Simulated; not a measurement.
# CoSi₂: field-gradient calculation

- system: CoSi₂ (3 atoms in the cell)
- method: DFT, PBEsol, PAW with the program's default frozen-core files, scalar-relativistic, spin-polarised

The structure derives from an entry of the Crystallography Open Database. It belongs to a series of runs on one base structure; here: equal xx and yy strain of +2 %, PAW files. Figures and captions count atoms from 1; the log counts them from 0 in places.

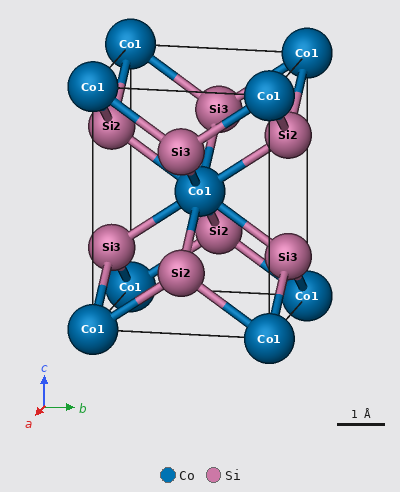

**Figure 1.** The input geometry (ball-and-stick view of the cell 2 times as large as that of the calculation, set on its symmetry axes, seen slightly off an axis; atoms are numbered from 1 in the order of the input). An atom can appear more than once, as a periodic image. Near neighbours in the periodic cell (some may lie outside the picture): Co has 8 Si at 2.35 Å; Si has 4 Co at 2.35 Å.

**Summary**

```csv
quantity,value
outcome,converged
space group (tolerance 0.01 Å),I4/mmm (139)
electrons treated,25
free energy,−6337.6198 eV
Fermi energy,12.065 eV
net moment of the cell,0.00 μB
integrated absolute moment,0.00 μB
pressure,−11.51 GPa
field gradient V_zz (10²¹ V/m²),"Co −0.14, Si −0.0365, Si −0.0365"
largest force (length of the vector),under 0.001 eV/Å
hardware,"1 thread of Arm Neoverse V2, 24 GiB of memory available, shared host"
wall time,14 s
peak memory,0.49 GiB
```

**Notes**

Warnings of the run: some starting moments were not kept. The cell is under a tension of 11.5 GPa at this level, so it is not at its equilibrium volume.

**Input**
```yaml
crystal:
  lattice:
    - [0.0, 2.73615, 2.6825]
    - [2.73615, 0.0, 2.6825]
    - [2.73615, 2.73615, 0.0]
  atoms:
    - { symbol: Co, position: [0.0, 0.0, 0.0], spin: 2.0 }
    - { symbol: Si, position: [0.25, 0.25, 0.25] }
    - { symbol: Si, position: [0.75, 0.75, 0.75] }
magnetization:
  spin_polarized: true
kpoints:
  mp_grid: { grid: [11, 11, 11] }
scf:
  occupations: { method: fermi_dirac, width: 0.05 }
hamiltonian:
  xc: pbesol
  pseudopotentials: { kind: paw }
output:
  forces: true
  stress: true
  eigenvalues: true
  efg: { contact_densities: true }
```

Launch command:
```bash
dft run input.yaml --threads 1 --pin off --max-ram 6144MiB --backend cpu --events-out ev --progress --plain --runs-dir out
```

**Log**
```
Engine: dft, aarch64-unknown-linux-gnu
Pseudopotentials: kind: paw
Pseudopotential: Co, paw, valence charge 17, recommended cutoff 420 eV (normal), Co.paw
Pseudopotential: Si, paw, valence charge 4, recommended cutoff 420 eV (normal), Si.paw
Functional definition: PBEsol
  exchange = pbesol_x
  correlation = pbesol_c
Crystal: 3 atoms, lattice volume = 40.165 Å³
Basis set: ecut = 420 eV, 781 PW (Γ), exchange–correlation on 54×54×54 points (8 copies of the dense FFT grid, shifted against one another)
Bands: 18, of which v1, the nominal top of the filled ones, is band 13 counted from 1 (12 counted from 0)
Symmetry: 16 space group operations
Space group: I4/mmm (ITA 139), of the structure as read, at distance tolerance 3.4e-5 Å
Magnetic group: BNS 139.531 (UNI 1191), of the structure as read, at distance tolerance 3.4e-5 Å
k-points: 126 of 1331
Non-local potential: Co, projectors of the file, l = 0: 3, l = 1: 2, l = 2: 3, l = 3: 1
Non-local potential: Si, projectors of the file, l = 0: 2, l = 1: 2, l = 2: 2
PAW form: soft (Blöchl's): semilocal exchange-correlation on the pseudo side does not see the compensation charge
PAW frozen core: Co, regenerated for the run's functional, and the local potential with it (the file was generated under x = pbe(κ = 0.804, μ = 0.2195149727645171), c = pbe(β = 0.06672455060314922))
PAW frozen core: Si, regenerated for the run's functional, and the local potential with it (the file was generated under x = pbe(κ = 0.804, μ = 0.2195149727645171), c = pbe(β = 0.06672455060314922))
PAW one-centre angular grid: Co, 590 points (default); XC on 64 Gauss nodes
PAW one-centre angular grid: Si, 110 points (default); XC on 64 Gauss nodes
Initial density: superposition of atomic densities (chi_scale 0.1, normalization cell)
Starting moments: Σ|m| = 2 μB on 1 of 3 sites
Initial wavefunctions: pseudopotential atomic-orbital guess
Functional: x = pbesol(κ = 0.804, μ = 0.12345679012345678), c = pbesol(β = 0.046)
SCF iter   1: F=—  HF=-6336.890153 eV  |F-HF|=—  |Δ(HF+E_count)|=         —  Δρ=1.53e-1 (↑1.53e-1 ↓9.32e-2)  dr2=1.52e0  dr2_m=5.28e0  M=0.250 μB ∫|m|=0.380 μB  β_m=0.30  ethr=3.10e-3  ⟨swp⟩=5.8  Hψ=22703  notcnv=0
Mixer restart at iter 1: flushing history
preconditioner: auto → Kerker (q_TF=auto, 2.521 Å⁻¹)  [metal: Δε(μ)=0.035 eV  Ē_g=8.472 eV  σ=0.050 eV  W_gap=0.17  n_scr=14 (ndim 8)  ℏωp=24.2 eV  f_vac=0.000  D(μ)=1.49/eV (n_scr^D=14)]
spin=Collinear: Kerker preconditioning applied to the charge; magnetization (m = ρ↑ − ρ↓) channel mixes plain (no charge-response kernel on spin).
SCF iter   2: F=—  HF=-6336.235441 eV  |F-HF|=—  |Δ(HF+E_count)|=   6.55e-1  Δρ=1.03e-1 (↑8.19e-2 ↓1.03e-1)  dr2=1.04e0  dr2_m=3.02e0  M=0.181 μB ∫|m|=0.278 μB  β_m=0.61  ethr=3.10e-3  ⟨swp⟩=2.6  Hψ=9513  notcnv=0  defer=251
SCF iter   3: F=—  HF=-6337.812295 eV  |F-HF|=—  |Δ(HF+E_count)|=    1.58e0  Δρ=5.46e-2 (↑5.46e-2 ↓2.79e-2)  dr2=4.22e-1  dr2_m=5.29e-1  M=0.058 μB ∫|m|=0.124 μB  β_m=0.76  ethr=3.10e-3  ⟨swp⟩=3.2  Hψ=9185  notcnv=0  defer=259
SCF iter   4: F=—  HF=-6337.663893 eV  |F-HF|=—  |Δ(HF+E_count)|=   1.48e-1  Δρ=1.39e-2 (↑1.39e-2 ↓1.31e-2)  dr2=3.26e-1  dr2_m=2.19e-4  M=-0.004 μB ∫|m|=0.012 μB  β_m=0.75  ethr=1.69e-3  ⟨swp⟩=2.2  Hψ=10197  notcnv=0  defer=266
SCF iter   5: F=—  HF=-6337.603861 eV  |F-HF|=—  |Δ(HF+E_count)|=   6.00e-2  Δρ=9.81e-3 (↑9.81e-3 ↓9.51e-3)  dr2=8.44e-2  dr2_m=1.52e-5  M=-0.001 μB ∫|m|=0.004 μB  β_m=0.88  ethr=1.30e-3  ⟨swp⟩=2.1  Hψ=6807  notcnv=0  defer=266
SCF iter   6: F=—  HF=-6337.617383 eV  |F-HF|=—  |Δ(HF+E_count)|=   1.35e-2  Δρ=2.71e-3 (↑2.60e-3 ↓2.71e-3)  dr2=6.25e-3  dr2_m=3.20e-5  M=-0.001 μB ∫|m|=0.003 μB  β_m=0.94  ethr=3.38e-4  ⟨swp⟩=2.0  Hψ=7660  notcnv=0  defer=259
SCF iter   7: F=—  HF=-6337.619636 eV  |F-HF|=—  |Δ(HF+E_count)|=   2.25e-3  Δρ=6.93e-4 (↑6.26e-4 ↓6.93e-4)  dr2=5.30e-4  dr2_m=1.33e-6  M=-0.000 μB ∫|m|=0.001 μB  β_m=0.97  ethr=2.50e-5  ⟨swp⟩=2.2  Hψ=7212  notcnv=0  defer=259
SCF iter   8: F=—  HF=-6337.619839 eV  |F-HF|=—  |Δ(HF+E_count)|=   2.03e-4  Δρ=1.01e-4 (↑7.23e-5 ↓1.01e-4)  dr2=1.38e-5  dr2_m=2.74e-7  M=-0.000 μB ∫|m|=0.000 μB  β_m=0.98  ethr=2.12e-6  ⟨swp⟩=2.1  Hψ=7209  notcnv=0  defer=259
SCF iter   9: F=—  HF=-6337.619845 eV  |F-HF|=—  |Δ(HF+E_count)|=   6.11e-6  Δρ=1.05e-4 (↑1.05e-4 ↓1.05e-4)  dr2=1.53e-5  dr2_m=2.10e-9  M=0.000 μB ∫|m|=0.000 μB  β_m=0.98  ethr=5.52e-8  ⟨swp⟩=2.0  Hψ=6945  notcnv=0  defer=259
SCF iter  10: F=—  HF=-6337.619846 eV  |F-HF|=—  |Δ(HF+E_count)|=   2.47e-7  Δρ=1.51e-5 (↑1.51e-5 ↓1.42e-5)  dr2=2.29e-7  dr2_m=1.36e-10  M=0.000 μB ∫|m|=0.000 μB  β_m=0.99  ethr=5.52e-8  ⟨swp⟩=2.1  Hψ=5532  notcnv=0  defer=259
SCF iter  11: F=—  HF=-6337.619845 eV  |F-HF|=—  |Δ(HF+E_count)|=   1.46e-8  Δρ=5.44e-6 (↑5.26e-6 ↓5.44e-6)  dr2=3.69e-8  dr2_m=5.89e-12  M=0.000 μB ∫|m|=0.000 μB  β_m=0.99  ethr=9.17e-10  ⟨swp⟩=2.2  Hψ=6570  notcnv=0  defer=259
SCF iter  12: F=-6337.619845 eV  HF=-6337.619845 eV  |F-HF|=1.15e-8  |Δ(HF+E_count)|=   2.47e-9  Δρ=3.19e-6 (↑3.15e-6 ↓3.19e-6)  dr2=1.30e-8  dr2_m=2.67e-13  M=0.000 μB ∫|m|=0.000 μB  ethr=1.48e-10  ⟨swp⟩=7.0  Hψ=17882  notcnv=0
SCF 1 converged in 12 iterations: F = -6337.619845 eV  dr2 = 1.30e-8
  greatest PAW one-centre occupation: 1.000 electrons in one spin orbital (limit 2), on the Co atom at site 0 (counted from 0), in its partial waves of l = 1
```

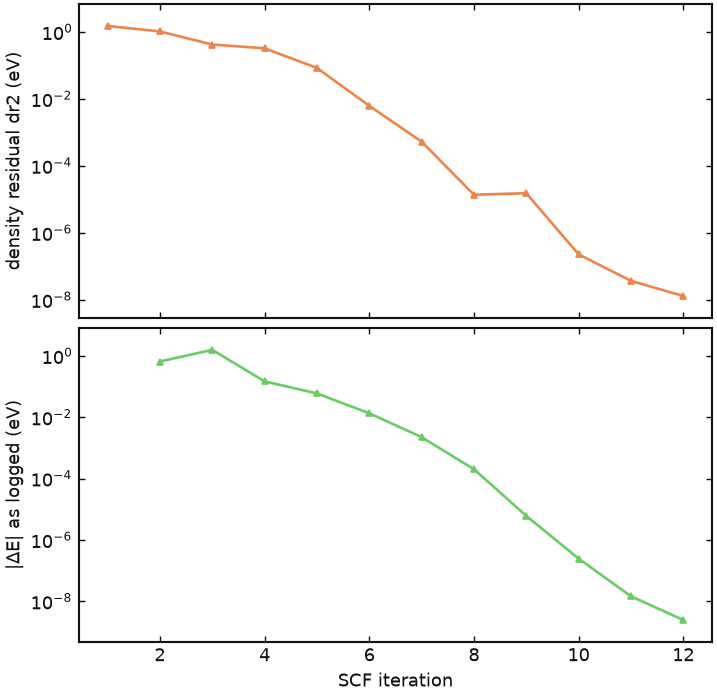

**Figure 2.** Convergence of the self-consistent field: density residual dr2 and size of the energy change against the SCF iteration. The residual falls almost steadily, with no more than small rises.

```
WARN: the starting moments were not kept: the SCF closed with an absolute magnetisation of 5.7e-7 μB, where they sum to 2 μB in size (1 site). That is at most 0.1 of that sum. Measured as dr2_m measures the in/out step, that magnetisation stands 1.6e-13 eV from none, at or under the dr2_threshold of 1.0e-7 eV: it is no larger than a step whose dr2_m would equal this threshold. The system may hold no moment; this SCF shows only that its start led to no more than that. To try another start: raise the starting moments (crystal.atoms[].spin, magnetization.per_species, magnetization.initial_magnetization, or on a non-collinear deck that types none of these the spinor_matrix: blocks that start its atoms; where the total moment is fixed, keep their sum and leave initial_magnetization as it is; typed ones take the place of any that the run laid by itself, positive ones on a crystal's lanthanoids without a Hubbard term where scf.initial_density.shell_occupations: [] is typed) or, if the notice of its spin-set hold's release reads "site moments contracting" or "site moments show no strong build", lengthen the hold (scf.mixing.spin_hold: { on: { confirm: 4 } }). Each may lead to a state that holds a moment. A second SCF, from the converged charge density, with the starting moments and any scf.initial_density.shell_occupations laid on it anew, would have followed, and was not run: the deck does not ask for one (magnetization.retry_lost_moments is false, the default). To let it run, set magnetization.retry_lost_moments: true and run the deck again, where that key's refused combinations let it; where memory then withholds it, that run's warning says so.
SCF converged after 12 iterations
Magnetization: 0.0000 μB (12.5000 up, 12.5000 down)
Absolute magnetization: 0.0000 μB (∫|ρ↑−ρ↓|, with the PAW one-centre terms)
Spin contamination: 0.0000 ħ² per cell (⟨S²⟩ above its minimum at these occupations)
Per-site moments (μB) at R_I (Å): [(-1.640246792088281e-7, 0.97110332398046), (5.2042033859862324e-8, 0.9711033239804601), (5.204203382382953e-8, 0.97110332398046)]
Free energy (F): -6337.619845 eV
Harris-Foulkes:  -6337.619845 eV  (|F-HF|=1.15e-8)
Internal energy: -6337.610789 eV  (E = F + TS)
E sigma→0 (E₀):  -6337.615317 eV
Entropy (-TS):   -0.009057 eV (-3.019 meV/atom)
Fermi energy:    12.065152 eV
--- Per-component energies (eV) ---
  E_band       = -300.027853
  E_kinetic    = 543.938575
  E_local      = -4147.845536  (includes V_loc(G=0)·N_el)
  E_nonlocal   = 502.949814
  E_hartree    = 1799.028429
  E_xc         = -270.619149
  E_vxc        = -302.997622  (∫ρ·V_xc dr)
  E_paw        = -2480.989470  (= ΣΔE_a)
  E_vpaw       = -494.139617  (= ΣTr[D̂ρ^β])
  E_aug_tail   = 0.000056  (compensation charges beyond the density's cutoff)
  E_ewald      = -2284.325049
  E_core_change = 0.251541  (= ΣΔE_core)
  E_smearing   = -0.009057  (= −TS)
  E_closure    = 0.000000  (closes the sum)
  Σ components = -6337.619845   (vs F -6337.619845, Δ=0.00e0)
--- Forces (eV/Å), atoms counted from 1 ---
  atom   1  Co     0.00000000     0.00000000    -0.00000000
  atom   2  Si    -0.00000000    -0.00000000     0.00000000
  atom   3  Si    -0.00000000     0.00000000     0.00000000
  max |Σ_I F_I| component: 1.11e-16 eV/Å
--- Stress (GPa, compression-positive) ---
      -12.106351       0.000000       0.000000
        0.000000     -12.106351       0.000000
        0.000000       0.000000     -10.315749
  P = ⅓ Tr σ = -11.5095 GPa (-115.095 kbar)
--- PAW observables at the nuclei: V_zz in 10²¹ V/m², potentials from the cell's mean, atoms counted from 1 ---
  atom   1  Co V_zz =    -0.143803   η = 0.0000   by run symmetry: allowed
            electrostatic potential = -3387.312877 V   contact ρ = 114446.547931 e/Å³   contact ρ_s (e/Å³): all electrons +0.000000, valence -0.000000
  atom   2  Si V_zz =    -0.036530   η = 0.0000   by run symmetry: allowed
            electrostatic potential = -1363.365479 V   contact ρ = 12760.188034 e/Å³   contact ρ_s (e/Å³): all electrons +0.000000, valence +0.000000
  atom   3  Si V_zz =    -0.036530   η = 0.0000   by run symmetry: allowed
            electrostatic potential = -1363.365479 V   contact ρ = 12760.188034 e/Å³   contact ρ_s (e/Å³): all electrons +0.000000, valence +0.000000
--- Band table (eV; the first three rows and the last of 252) ---
  k-point 0 ↑: bands = ["-82.3226", "-45.7799", "-45.7799", "-45.7543", "-0.7219", "8.1132", "8.2109", "8.2109", "10.2664", "10.3524", "12.4233", "15.1751", "15.3823", "15.3823", "15.4300", "15.4300", "15.6032", "17.3235"]
  k-point 1 ↑: bands = ["-82.3226", "-45.7800", "-45.7799", "-45.7544", "-0.6004", "7.8429", "8.1989", "8.2514", "10.2306", "10.3160", "12.5782", "13.8789", "14.5947", "14.6157", "16.1682", "16.1748", "16.9577", "17.1063"]
  k-point 2 ↑: bands = ["-82.3226", "-45.7803", "-45.7800", "-45.7546", "-0.2385", "7.0156", "8.3185", "8.3601", "10.1583", "10.2388", "12.0148", "13.6244", "13.7941", "13.8509", "16.0889", "16.1665", "16.8635", "17.7131"]
  k-point 125 ↓: bands = ["-82.3225", "-45.7807", "-45.7807", "-45.7563", "3.4472", "5.1954", "5.3816", "8.3163", "8.4999", "10.2002", "10.2595", "10.5343", "10.8691", "13.5081", "15.0868", "19.5809", "20.8162", "22.3829"]
```
